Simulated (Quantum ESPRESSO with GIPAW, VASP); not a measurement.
# Shieldings of KCl (Sylvite), code against code

The same structure and functional (PBE) go through two programs with their own PAW files. All values are calculated, scalar-relativistic and without spin-orbit coupling, include the cores, and leave out the macroscopic shape term.

Space group Fm-3m (No. 225); atoms are numbered in the order of the file.

```
K Cl
1.0
     0.00000    3.14647    3.14647
     3.14647    0.00000    3.14647
     3.14647    3.14647    0.00000
K Cl
1 1
Cartesian
  0.0000 0.0000 0.0000
  3.1465 3.1465 3.1465
```

- VASP 6.6.1: LCHIMAG, datasets K_sv and Cl (PBE 64), 370 eV, mesh 6×6×6
- gipaw.x (a patched development version of Quantum ESPRESSO): pslibrary recipes K spn and Cl n, 55 Ry, mesh 6×6×6

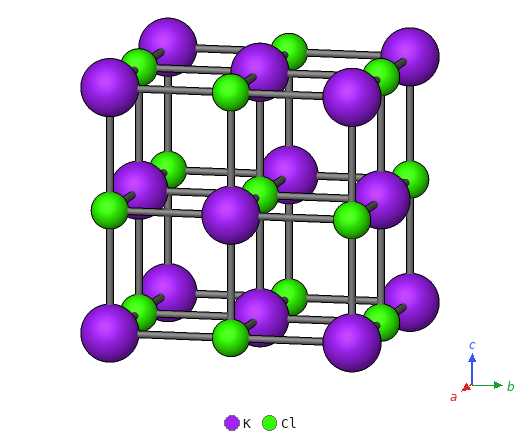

The structure (potassium purple, chlorine green). Some periodic images of atoms are drawn too.

Q: What shieldings come out, and where do the programs part?

```
site  like atoms  σ VASP (ppm)  σ gipaw.x (ppm)
  K1           1        1150.5           1153.6
 Cl2           1         905.8            903.8
```

VASP and gipaw.x, which both use linear response, differ by -3.1 ppm on K1 and by +2.0 ppm on Cl2, the extremes here. VASP's shape term for a sphere would add 9.1 ppm to every site.

Wall times in the study that this comes from, which may hold more runs than are used here (PBE, KCl, 2 atoms, k-mesh 6×6×6), on shared hosts:

| program | run | cutoff | hardware | wall time |
| --- | --- | --- | --- | --- |
| Quantum ESPRESSO's pw.x | SCF | 55 Ry | 4 MPI ranks of Intel Xeon 6975P-C (Granite Rapids) | 5.7 s |
| Quantum ESPRESSO's gipaw.x | NMR shieldings | 55 Ry | 4 MPI ranks of Intel Xeon 6975P-C (Granite Rapids) | 27 s |
| VASP | NMR shieldings and field gradients | 370 eV | 4 MPI ranks of AMD EPYC 7R43 (Zen 3) | not given |

Each time is that of one step. Some steps read the files of earlier runs, which need not all be listed here.

[Logs are printed without paths, hosts, clocks, repeated set-up lines and the standing remarks that a program may print on its own settings, such as how far it seeks lower states.]

[Hosts, paths, dates, database ids (printed as entryN), source tags and the programs' standing remarks are cut or masked in the printed files.]

[This study's Quantum ESPRESSO runs used a patched development version (8.0dev).]
